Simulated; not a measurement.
# BSiH₂ (doublet): from Hartree-Fock to the top rungs at distance Si1–H4 = 2.834 Å, cc-pVDZ

Aim: climb from Hartree-Fock through coupled cluster and multireference methods for BSiH₂ (doublet) at one geometry and basis, and see what each rung misses.

Program: an electronic-structure code, Gaussian basis. Level of theory: cc-pVDZ, core rule «outside noble gas», up to 6 orbitals frozen. These are calculated values, not measurements.

To be run: UHF; CCSD(T) on ROHF; CCSD(T) on UHF; BCCD(T) on ROHF; CISD; CCSDT(Q) on ROHF; CCSDT(Q) on UHF; CASSCF and MRCISD+Q, 3 electrons in 3 orbitals; CASSCF and NEVPT2, 3 electrons in 3 orbitals; CASSCF and MRCISD+Q, 9 electrons in 10 orbitals; CASSCF and NEVPT2, 9 electrons in 10 orbitals.

19 further runs of the same task are left out: 1 for a mislabelled method, 11 that didn't finish, 7 set aside as unsound or not needed.

### 1 The system

The geometry derives from a PBE0/def2-TZVP stationary point (not a proven minimum). One bond is set to the value named and the two fragments are kept rigid.

4 atoms, charge 0, spin multiplicity 2.

Atoms are counted from 1 here; the program's logs count them from 0.

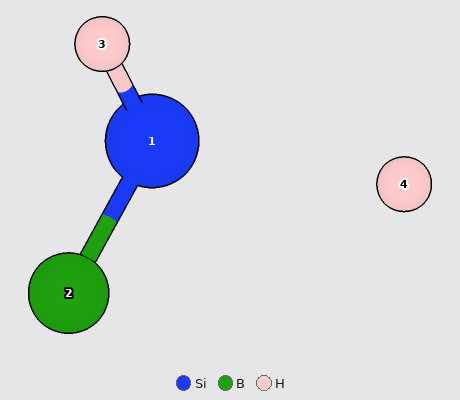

The structure; silicon blue, boron green, hydrogen pink; atoms are numbered from 1 in the order of the file.

In the tables R marks a restricted open-shell determinant and U an unrestricted one; 'valence' is the active space of 9 electrons in 10 orbitals; 'pair' is the active space of 3 electrons in 3 orbitals; energies count from the table's Hartree-Fock row.

### 2 UHF

in.yaml reads:

```yaml
crystal:
  periodic: [false, false, false]
  atoms:
    - {symbol: Si, position_ang: [-0.102394, -0.026411, 0.485416]}
    - {symbol: B, position_ang: [0.071080, -0.026412, -1.460728]}
    - {symbol: H, position_ang: [0.692381, -1.233249, 0.890834]}
    - {symbol: H, position_ang: [1.398372, 2.252449, 1.250958]}
basis:
  gaussian: {orbitals: cc-pVDZ}
magnetization: {spin_polarized: true, initial_magnetization: 1}
hamiltonian: {xc: hf}
output: {orbitals: {seedname: orbitals}}
```

On the command line:

```
$ dft run in.yaml --threads 1 --pin off --events-out ev --progress --plain --max-ram 2393MiB
```

The program printed:

```text
Functional definition: HF
  name "HF"
  cite "Fock, Z. Phys. 61, 126 (1930) doi:10.1007/BF01340294"
  parent pbe
  exchange = exact_x
  correlation = 0
403 factors; integrals over basis functions are off by at most 1.1e-3 eV
mean field evaluation 1: about -8554.7163 eV, gradient 1.0e1 eV
mean field evaluation 2: about -8554.7444 eV, gradient 1.0e1 eV
mean field evaluation 4: about -8556.6067 eV, gradient 2.7e0 eV
mean field evaluation 8: about -8556.8815 eV, gradient 1.1e0 eV
mean field evaluation 16: about -8558.6951 eV, gradient 7.1e-2 eV
mean field evaluation 32: about -8556.8981 eV, gradient 8.2e0 eV
mean field evaluation 64: about -8558.5688 eV, gradient 5.2e-1 eV
mean field evaluation 96: about -8558.7642 eV, gradient 1.1e-1 eV
mean field evaluation 128: about -8556.3336 eV, gradient 7.2e0 eV
mean field evaluation 160: about -8558.7596 eV, gradient 2.2e-1 eV
mean field evaluation 192: about -8556.9830 eV, gradient 3.2e0 eV
mean field evaluation 224: about -8553.9238 eV, gradient 1.1e1 eV
mean field evaluation 256: about -8558.6805 eV, gradient 1.2e-1 eV
mean field evaluation 288: about -8558.4154 eV, gradient 7.3e-1 eV
mean field evaluation 320: about -8558.3935 eV, gradient 7.7e-2 eV
mean field evaluation 352: about -8557.2183 eV, gradient 3.1e-2 eV
mean field evaluation 384: about -8558.6704 eV, gradient 5.2e-1 eV
mean field evaluation 416: about -8558.4936 eV, gradient 4.5e-1 eV
mean field -8558.76811380 eV, -314.5289268406 hartree, gradient 4.1e-6 eV, S^2 1.845138; 10 other end points of the search recorded, 0 dependent functions left out
reference -8558.76811380 eV, -314.5289268406 hartree; 11, 10 occupied and 31, 32 virtual orbitals, 403 factors
Total energy: -8558.76811380 eV, -314.5289268406 hartree
```

Run time: 1.9 s. Hardware: 1 thread of Arm Neoverse V1, shared host.

From the report: ⟨S²⟩ of the determinant 1.845 (pure doublet: 0.75). The determinant is far from a pure spin state, so its energy mixes those of several spin states (harmless only where they are near-degenerate, as at dissociation).

### 3 CCSD(T) on ROHF

Changes to in.yaml since step 2:

```diff
@@ -9,4 +9,3 @@
   gaussian: {orbitals: cc-pVDZ}
-magnetization: {spin_polarized: true, initial_magnetization: 1}
-hamiltonian: {xc: hf}
-output: {orbitals: {seedname: orbitals}}
+magnetization: {spin_polarized: false, initial_magnetization: 1}
+correlation: {method: ccsd_t, electrons: outside_noble_gas}
```

The command is unchanged.

The program printed, cut to the lines that bear on the results:

```text
Functional definition: HF
  name "HF"
  cite "Fock, Z. Phys. 61, 126 (1930) doi:10.1007/BF01340294"
  parent pbe
[...]
403 factors; integrals over basis functions are off by at most 1.1e-3 eV
[...]
mean field -8557.21602812 eV, -314.4718887439 hartree, gradient 3.0e-6 eV, S^2 0.750000; 14 other end points of the search recorded, 0 dependent functions left out
[...]
determinant -8557.21602812 eV, -314.4718887439 hartree, with singles and doubles -8562.11887229 eV, -314.6520649442 hartree
determinant -8556.81183346 eV, -314.4570348642 hartree, with singles and doubles -8563.03727907 eV, -314.6858157706 hartree
determinant -8556.52036440 eV, -314.4463235738 hartree, with singles and doubles -8562.41222861 eV, -314.6628455899 hartree
determinant -8556.32347324 eV, -314.4390879573 hartree, with singles and doubles -8562.38551572 eV, -314.6618639093 hartree
unrestricted determinant -8558.76811380 eV, -314.5289268406 hartree, S^2 1.8451
6 core orbitals not correlated: weight in the atoms' cores, before any rotation towards them, 1.000 or more for the frozen orbitals, at most 0.000 for the correlated occupied ones
reference -8556.81183346 eV, -314.4570348642 hartree; 5, 4 occupied and 31, 32 virtual orbitals, 403 factors
second order -4.56048827 eV of doubles, -0.05916850 eV of singles
cycle   1  -6.23089249 eV  change   -5.4e-3 eV  update   1.4e-2
[...]
cycle  24  -6.32035055 eV  change    7.7e-6 eV  update   3.5e-6
perturbative correction -0.49668554 eV, -0.0182528571 hartree
Total energy: -8563.62886955 eV, -314.7075563199 hartree
```

Wall time 4.6 s (1 thread of Arm Neoverse V1, shared host).

From the report: correlation -6.8170 eV; T1 0.121; largest double amplitude 0.31.

### 4 CCSD(T) on UHF

Changes to in.yaml since step 3:

```diff
@@ -9,3 +9,3 @@
   gaussian: {orbitals: cc-pVDZ}
-magnetization: {spin_polarized: false, initial_magnetization: 1}
+magnetization: {spin_polarized: true, initial_magnetization: 1}
 correlation: {method: ccsd_t, electrons: outside_noble_gas}
```

The command is unchanged.

The program printed, cut to the lines that bear on the results:

```text
Functional definition: HF
  name "HF"
  cite "Fock, Z. Phys. 61, 126 (1930) doi:10.1007/BF01340294"
  parent pbe
[...]
403 factors; integrals over basis functions are off by at most 1.1e-3 eV
[...]
mean field -8558.76811380 eV, -314.5289268406 hartree, gradient 2.5e-6 eV, S^2 1.845137; 22 other end points of the search recorded, 0 dependent functions left out
determinant -8558.76811380 eV, -314.5289268406 hartree, with singles and doubles -8563.22927312 eV, -314.6928714220 hartree
determinant -8558.69536281 eV, -314.5262532912 hartree, with singles and doubles -8562.99547484 eV, -314.6842794936 hartree
determinant -8558.64211177 eV, -314.5242963514 hartree, with singles and doubles -8563.23102685 eV, -314.6929358703 hartree
determinant -8558.26690104 eV, -314.5105076115 hartree, with singles and doubles -8562.73495062 eV, -314.6747054049 hartree
[...]
determinant -8558.25847213 eV, -314.5101978549 hartree, with singles and doubles -8563.01760018 eV, -314.6850925847 hartree
determinant -8557.21857992 eV, -314.4719825210 hartree, with singles and doubles -8563.06758115 eV, -314.6869293517 hartree
[...]
6 core orbitals not correlated: weight in the atoms' cores, before any rotation towards them, 1.000 or more for the frozen orbitals, at most 0.000 for the correlated occupied ones
reference -8558.64211177 eV, -314.5242963514 hartree; 5, 4 occupied and 31, 32 virtual orbitals, 403 factors
second order -3.32665945 eV of doubles, -0.00000000 eV of singles
cycle   1  -4.62428386 eV  change    1.2e-6 eV  update   5.7e-6
[...]
cycle   3  -4.62427675 eV  change    2.8e-6 eV  update   3.1e-6
perturbative correction -0.26283620 eV, -0.0096590522 hartree
WARN: the results are in doubt because among natural orbitals full CI differs from the method by -0.099 eV
Total energy: -8563.52922472 eV, -314.7038944398 hartree
In doubt: among natural orbitals full CI differs from the method by -0.099 eV
```

Wall time 12 s (1 thread of Arm Neoverse V1, shared host).

From the report: ⟨S²⟩ of the determinant 1.999 (pure doublet: 0.75); correlation -4.8871 eV; T1 0.084; largest double amplitude 0.09. The determinant is far from a pure spin state, so its energy mixes those of several spin states (harmless only where they are near-degenerate, as at dissociation). The program marks this result as in doubt; its last lines say why.

### 5 BCCD(T) on ROHF

Changes to in.yaml since step 4:

```diff
@@ -9,3 +9,3 @@
   gaussian: {orbitals: cc-pVDZ}
-magnetization: {spin_polarized: true, initial_magnetization: 1}
-correlation: {method: ccsd_t, electrons: outside_noble_gas}
+magnetization: {spin_polarized: false, initial_magnetization: 1}
+correlation: {method: bccd_t, electrons: outside_noble_gas}
```

The command is unchanged.

The program printed, cut to the lines that bear on the results:

```text
Functional definition: HF
  name "HF"
  cite "Fock, Z. Phys. 61, 126 (1930) doi:10.1007/BF01340294"
  parent pbe
[...]
403 factors; integrals over basis functions are off by at most 1.1e-3 eV
[...]
mean field -8557.21602812 eV, -314.4718887439 hartree, gradient 3.0e-6 eV, S^2 0.750000; 14 other end points of the search recorded, 0 dependent functions left out
[...]
determinant -8557.21602812 eV, -314.4718887439 hartree, with singles and doubles -8562.11887229 eV, -314.6520649442 hartree
determinant -8556.81183346 eV, -314.4570348642 hartree, with singles and doubles -8563.03727907 eV, -314.6858157706 hartree
determinant -8556.52036440 eV, -314.4463235738 hartree, with singles and doubles -8562.41222861 eV, -314.6628455899 hartree
determinant -8556.32347324 eV, -314.4390879573 hartree, with singles and doubles -8562.38551572 eV, -314.6618639093 hartree
unrestricted determinant -8558.76811380 eV, -314.5289268406 hartree, S^2 1.8451
6 core orbitals not correlated: weight in the atoms' cores, before any rotation towards them, 1.000 or more for the frozen orbitals, at most 0.000 for the correlated occupied ones
reference -8556.81183346 eV, -314.4570348642 hartree; 5, 4 occupied and 31, 32 virtual orbitals, 403 factors
second order -4.56048827 eV of doubles, -0.05916850 eV of singles
cycle   1  -6.20523408 eV  change    2.0e-2 eV  update   9.4e-2
[...]
cycle  34  -6.19135207 eV  change   -5.4e-6 eV  update   7.7e-6
perturbative correction -0.52717271 eV, -0.0193732397 hartree
WARN: the results are in doubt because among natural orbitals the method converges to other amplitudes
Total energy: -8563.53035824 eV, -314.7039360960 hartree
In doubt: among natural orbitals the method converges to other amplitudes
```

It took 5.5 s on 1 thread of Arm Neoverse V1, shared host.

From the report: correlation -6.7185 eV; largest double amplitude 0.26. Mind the lines of doubt at the end of the log.

### 6 CISD

Changes to in.yaml since step 5:

```diff
@@ -10,2 +10,2 @@
 magnetization: {spin_polarized: false, initial_magnetization: 1}
-correlation: {method: bccd_t, electrons: outside_noble_gas}
+correlation: {active_space: {ras: {orbitals: [4, 1, 31], electrons: 9, max_holes: 2, max_particles: 2}, fixed_orbitals: true}}
```

Same command.

The program printed:

```text
Functional definition: HF
  name "HF"
  cite "Fock, Z. Phys. 61, 126 (1930) doi:10.1007/BF01340294"
  parent pbe
  exchange = exact_x
  correlation = 0
403 factors; integrals over basis functions are off by at most 1.1e-3 eV
mean field evaluation 1: about -8554.7293 eV, gradient 1.2e1 eV
mean field evaluation 2: about -8554.7567 eV, gradient 1.2e1 eV
mean field evaluation 4: about -8556.4635 eV, gradient 2.6e0 eV
mean field evaluation 8: about -8556.7351 eV, gradient 9.4e-1 eV
mean field evaluation 16: about -8556.8118 eV, gradient 1.7e-5 eV
mean field evaluation 32: about -8556.8056 eV, gradient 6.1e-1 eV
mean field evaluation 64: about -8557.1339 eV, gradient 7.3e-1 eV
mean field evaluation 96: about -8556.7630 eV, gradient 1.8e0 eV
mean field evaluation 128: about -8557.1874 eV, gradient 4.0e-1 eV
mean field -8557.21602812 eV, -314.4718887439 hartree, gradient 3.0e-6 eV, S^2 0.750000; 12 other end points of the search recorded, 0 dependent functions left out
reference -8557.21602812 eV, -314.4718887439 hartree; 11, 10 occupied and 31, 32 virtual orbitals, 403 factors
state -8561.67229254 eV, -314.6356534408 hartree
Total energy: -8561.67229254 eV, -314.6356534408 hartree
```

Run time: 2.4 s. Hardware: 1 thread of Arm Neoverse V1, shared host.

From the report: 40,956 determinants.

### 7 CCSDT(Q) on ROHF

Changes to in.yaml since step 6:

```diff
@@ -10,2 +10,2 @@
 magnetization: {spin_polarized: false, initial_magnetization: 1}
-correlation: {active_space: {ras: {orbitals: [4, 1, 31], electrons: 9, max_holes: 2, max_particles: 2}, fixed_orbitals: true}}
+correlation: {method: ccsdt_q, electrons: outside_noble_gas}
```

Launched as before.

The program printed, cut to the lines that bear on the results:

```text
Functional definition: HF
  name "HF"
  cite "Fock, Z. Phys. 61, 126 (1930) doi:10.1007/BF01340294"
  parent pbe
[...]
783 factors; integrals over basis functions are off by at most 2.0e-7 eV
[...]
mean field -8557.21606031 eV, -314.4718899270 hartree, gradient 1.9e-6 eV, S^2 0.750000; 14 other end points of the search recorded, 0 dependent functions left out
[...]
determinant -8557.21606031 eV, -314.4718899270 hartree, with singles and doubles -8562.11891482 eV, -314.6520665070 hartree
determinant -8556.81184413 eV, -314.4570352564 hartree, with singles and doubles -8563.03729945 eV, -314.6858165198 hartree
determinant -8556.52040851 eV, -314.4463251949 hartree, with singles and doubles -8562.41227188 eV, -314.6628471801 hartree
determinant -8556.32348920 eV, -314.4390885438 hartree, with singles and doubles -8562.38553917 eV, -314.6618647710 hartree
unrestricted determinant -8558.76814722 eV, -314.5289280689 hartree, S^2 1.8451
6 core orbitals not correlated: weight in the atoms' cores, before any rotation towards them, 1.000 or more for the frozen orbitals, at most 0.000 for the correlated occupied ones
reference -8556.81184413 eV, -314.4570352564 hartree; 5, 4 occupied and 31, 32 virtual orbitals, 783 factors
second order -4.56055445 eV of doubles, -0.05916850 eV of singles
cycle   1  -5.38359848 eV  change   -7.6e-1 eV  update   1.8e-1
[...]
cycle  47  -6.86029063 eV  change   -1.1e-7 eV  update   3.2e-7
perturbative correction -0.05351202 eV, -0.0019665306 hartree
Total energy: -8563.72564678 eV, -314.7111128176 hartree
```

Run time: 41 s. Hardware: 1 thread of Arm Neoverse V1, shared host; peak memory 0.28 GiB.

From the report: correlation -6.9138 eV; T1 0.095; largest double amplitude 0.45.

### 8 CCSDT(Q) on UHF

Changes to in.yaml since step 7:

```diff
@@ -9,3 +9,3 @@
   gaussian: {orbitals: cc-pVDZ}
-magnetization: {spin_polarized: false, initial_magnetization: 1}
+magnetization: {spin_polarized: true, initial_magnetization: 1}
 correlation: {method: ccsdt_q, electrons: outside_noble_gas}
```

Launched as before.

The program printed, cut to the lines that bear on the results:

```text
Functional definition: HF
  name "HF"
  cite "Fock, Z. Phys. 61, 126 (1930) doi:10.1007/BF01340294"
  parent pbe
[...]
783 factors; integrals over basis functions are off by at most 2.0e-7 eV
[...]
mean field -8558.76814722 eV, -314.5289280689 hartree, gradient 2.2e-6 eV, S^2 1.845138; 22 other end points of the search recorded, 0 dependent functions left out
determinant -8558.76814722 eV, -314.5289280689 hartree, with singles and doubles -8563.22930460 eV, -314.6928725789 hartree
determinant -8558.69539981 eV, -314.5262546509 hartree, with singles and doubles -8562.99550817 eV, -314.6842807186 hartree
determinant -8558.64214374 eV, -314.5242975266 hartree, with singles and doubles -8563.23105595 eV, -314.6929369395 hartree
determinant -8558.26695398 eV, -314.5105095571 hartree, with singles and doubles -8562.73500142 eV, -314.6747072719 hartree
[...]
determinant -8558.26695398 eV, -314.5105095571 hartree, with singles and doubles -8562.76158556 eV, -314.6756842212 hartree
determinant -8558.25850723 eV, -314.5101991449 hartree, with singles and doubles -8563.01762958 eV, -314.6850936653 hartree
determinant -8557.21859209 eV, -314.4719829684 hartree, with singles and doubles -8563.06760859 eV, -314.6869303598 hartree
6 core orbitals not correlated: weight in the atoms' cores, before any rotation towards them, 1.000 or more for the frozen orbitals, at most 0.000 for the correlated occupied ones
reference -8558.64214374 eV, -314.5242975266 hartree; 5, 4 occupied and 31, 32 virtual orbitals, 783 factors
second order -3.32667803 eV of doubles, -0.00000000 eV of singles
cycle   1  -3.96402208 eV  change   -6.4e-1 eV  update   1.1e-1
[...]
cycle   6  -5.02271216 eV  change   -2.5e-7 eV  update   1.2e-7
perturbative correction -0.04585579 eV, -0.0016851693 hartree
Total energy: -8563.71071169 eV, -314.7105639632 hartree
```

Wall time 72 s (1 thread of Arm Neoverse V1, shared host); peak memory 0.4 GiB.

From the report: ⟨S²⟩ of the determinant 1.999 (pure doublet: 0.75); correlation -5.0686 eV; T1 0.105; largest double amplitude 0.17. The determinant is far from a pure spin state, so its energy mixes those of several spin states (harmless only where they are near-degenerate, as at dissociation).

### 9 CASSCF and MRCISD+Q, 3 electrons in 3 orbitals

Changes to in.yaml since step 8:

```diff
@@ -9,3 +9,3 @@
   gaussian: {orbitals: cc-pVDZ}
-magnetization: {spin_polarized: true, initial_magnetization: 1}
-correlation: {method: ccsdt_q, electrons: outside_noble_gas}
+magnetization: {spin_polarized: false, initial_magnetization: 1}
+correlation: {method: fic_mrcisd_q, electrons: outside_noble_gas, active_space: {window: {electrons: 3, orbitals: 3}}}
```

The command is unchanged.

The program printed, cut to the lines that bear on the results:

```text
Functional definition: HF
  name "HF"
  cite "Fock, Z. Phys. 61, 126 (1930) doi:10.1007/BF01340294"
  parent pbe
[...]
403 factors; integrals over basis functions are off by at most 1.1e-3 eV
[...]
mean field -8557.21602812 eV, -314.4718887439 hartree, gradient 3.0e-6 eV, S^2 0.750000; 12 other end points of the search recorded, 0 dependent functions left out
reference -8557.21602812 eV, -314.4718887439 hartree; 11, 10 occupied and 31, 32 virtual orbitals, 403 factors
state -8558.70666039 eV, -314.5266684698 hartree
contracted CI cycle   1: correlation 0.00000000 eV, 0.0000000000 hartree, residual 1.35e1 eV
contracted CI cycle   2: correlation -4.02342335 eV, -0.1478580809 hartree, residual 2.43e0 eV
contracted CI cycle   3: correlation -4.21000612 eV, -0.1547148712 hartree, residual 1.03e0 eV
contracted CI cycle   4: correlation -4.24558667 eV, -0.1560224325 hartree, residual 4.65e-1 eV
contracted CI cycle   5: correlation -4.25358569 eV, -0.1563163910 hartree, residual 2.14e-1 eV
contracted CI cycle   6: correlation -4.25518370 eV, -0.1563751167 hartree, residual 9.52e-2 eV
contracted CI cycle   7: correlation -4.25546621 eV, -0.1563854989 hartree, residual 4.18e-2 eV
contracted CI cycle   8: correlation -4.25552033 eV, -0.1563874878 hartree, residual 1.71e-2 eV
contracted CI cycle   9: correlation -4.25552959 eV, -0.1563878280 hartree, residual 7.36e-3 eV
contracted CI cycle  10: correlation -4.25553131 eV, -0.1563878913 hartree, residual 3.23e-3 eV
contracted CI cycle  11: correlation -4.25553167 eV, -0.1563879045 hartree, residual 1.49e-3 eV
contracted CI cycle  12: correlation -4.25553175 eV, -0.1563879073 hartree, residual 7.05e-4 eV
state -8558.70666039 eV, -314.5266684698 hartree; corrected -8563.57619036 eV, -314.7056203955 hartree
Total energy: -8563.57619036 eV, -314.7056203955 hartree
```

It took 1.4 s on 1 thread of Arm Neoverse V1, shared host.

From the report: 9 determinants; active occupations 1.35, 1.00, 0.65.

### 10 CASSCF and NEVPT2, 3 electrons in 3 orbitals

Changes to in.yaml since step 9:

```diff
@@ -10,2 +10,2 @@
 magnetization: {spin_polarized: false, initial_magnetization: 1}
-correlation: {method: fic_mrcisd_q, electrons: outside_noble_gas, active_space: {window: {electrons: 3, orbitals: 3}}}
+correlation: {method: sc_nevpt2, electrons: outside_noble_gas, active_space: {window: {electrons: 3, orbitals: 3}}}
```

Same command.

The program printed, cut to the lines that bear on the results:

```text
Functional definition: HF
  name "HF"
  cite "Fock, Z. Phys. 61, 126 (1930) doi:10.1007/BF01340294"
  parent pbe
[...]
403 factors; integrals over basis functions are off by at most 1.1e-3 eV
[...]
mean field -8557.21602812 eV, -314.4718887439 hartree, gradient 3.0e-6 eV, S^2 0.750000; 12 other end points of the search recorded, 0 dependent functions left out
reference -8557.21602812 eV, -314.4718887439 hartree; 11, 10 occupied and 31, 32 virtual orbitals, 403 factors
state -8558.70666039 eV, -314.5266684698 hartree
state -8558.70666039 eV, -314.5266684698 hartree; corrected -8562.27163155 eV, -314.6576787433 hartree
Total energy: -8562.27163155 eV, -314.6576787433 hartree
```

It took 1.2 s on 1 thread of Arm Neoverse V1, shared host.

From the report: 9 determinants; active occupations 1.35, 1.00, 0.65.

[end of part 1 of 2]
